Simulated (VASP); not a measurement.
# Electron bands of HfSi, by element

HfSi (space group Pnma, No. 62), a = 6.700 Å, b = 3.669 Å and c = 5.080 Å. Calculated in VASP with the PBEsol functional (5 × 8 × 6 k-points). The size of the dots shows how much of each state lies on each element, as shares of the weight projected on atoms.

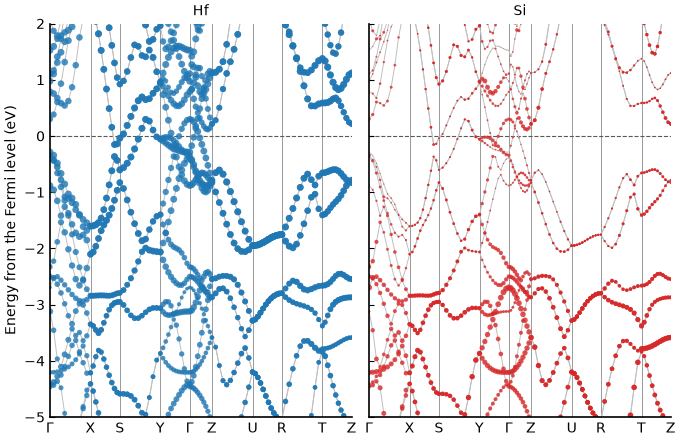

Within 0.3 eV of the Fermi level the states on these lines have 86 % of their weight on Hf and 14 % on Si. The run leaves out spin–orbit coupling, which for Hf splits and shifts bands noticeably.

The run (VASP, SCF and bands, PBEsol, HfSi, 8 atoms, k-mesh 5×8×6, cutoff 400 eV) took 39 s on 8 MPI ranks of Intel Xeon Platinum 8488C (Sapphire Rapids), shared host.
